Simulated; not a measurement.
# Counting the atoms in a cell of Ti₂Cd

Ti₂Cd, tetragonal, space group I4/mmm (No. 139); a = 2.819 Å and c = 13.292 Å. Cell and atoms were relaxed with PBEsol.

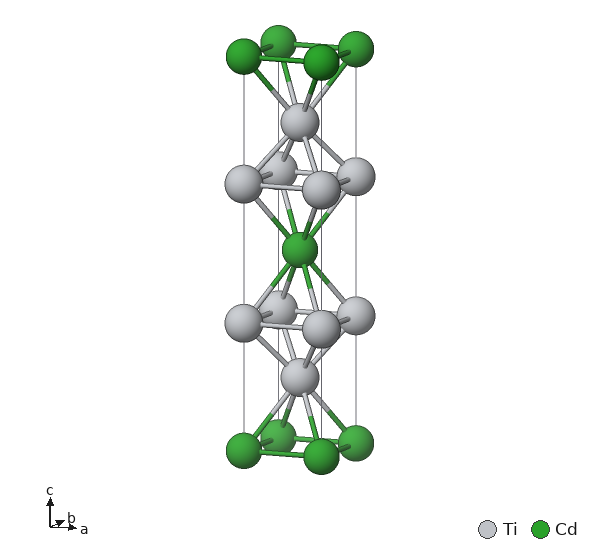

The picture shows more atoms than one cell owns: a corner is shared by eight cells, an edge by four and a face by two. That gives:

| element | place | drawn | share of each | atoms |
| --- | --- | --- | --- | --- |
| Ti | on an edge | 8 | 1/4 | 2 |
| Ti | inside | 2 | 1 | 2 |
| Cd | at a corner | 8 | 1/8 | 1 |
| Cd | inside | 1 | 1 | 1 |

So the cell holds 4 Ti and 2 Cd, which is two formula units of Ti₂Cd.

Its volume is 105.63 Å³ and the atoms in it weigh 416.30 u, so the density is 416.30 × 1.6605 / 105.63 = 6.54 g/cm³.

The structure is taken as given: this run doesn't tell whether it is the form that the compound takes at room conditions.

Run time: 2.4 min on 1 thread of Intel Xeon Platinum 8488C (Sapphire Rapids), shared host (cell relaxation, PBEsol, Ti2Cd, 3 atoms, k-mesh 19×19×19, cutoff 420 eV).
